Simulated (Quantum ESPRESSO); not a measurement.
# Neighbours in HfW₂, shell by shell

HfW₂ (space group Fd3̄m, No. 227), with a = 7.459 Å. The picture shows the structure after relaxing cell and atoms with PBEsol with D3(BJ) dispersion in Quantum ESPRESSO.

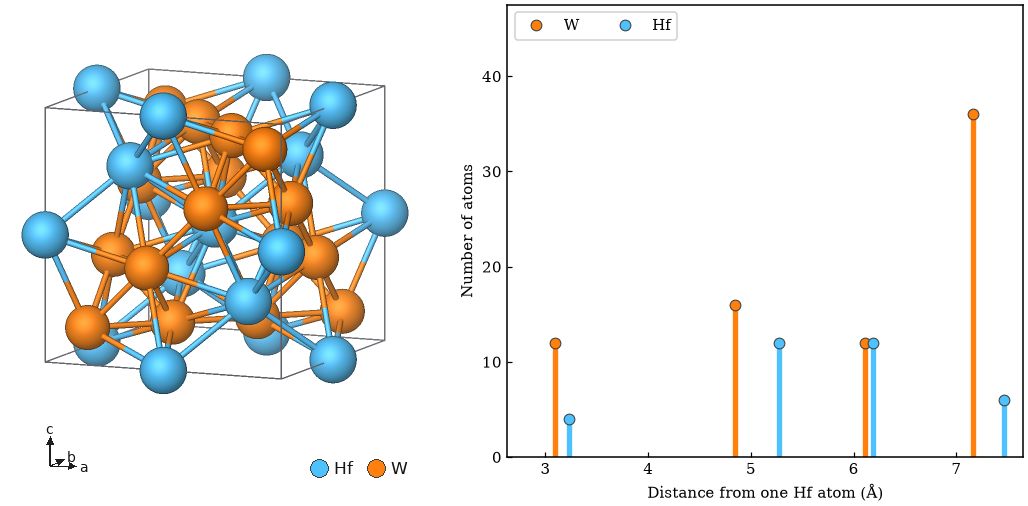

Counting outward from one Hf, the atoms come in shells: 12 W at 3.09 Å, 4 Hf at 3.23 Å, 16 W at 4.84 Å and 12 Hf at 5.27 Å. These are the distances at which a pair distribution function of the crystal peaks. The nearest other Hf atoms lie 3.23 Å away, 1.04 times as far as the first shell.

| distance (Å) | element | atoms |
| --- | --- | --- |
| 3.092 | W | 12 |
| 3.230 | Hf | 4 |
| 4.845 | W | 16 |
| 5.274 | Hf | 12 |
| 6.114 | W | 12 |
| 6.185 | Hf | 12 |
| 7.162 | W | 36 |
| 7.459 | Hf | 6 |

The relaxed cell's volume is 4.8 % smaller than the measured one.

Cost of the run (Quantum ESPRESSO's pw.x, cell relaxation, PBEsol-D3(BJ), HfW2, 6 atoms, k-mesh 8×8×8, cutoff 544.2 eV): 3.3 min of wall time on 4 MPI ranks of Arm Neoverse V2, shared host.

[This study's Quantum ESPRESSO runs used version 7.5.]
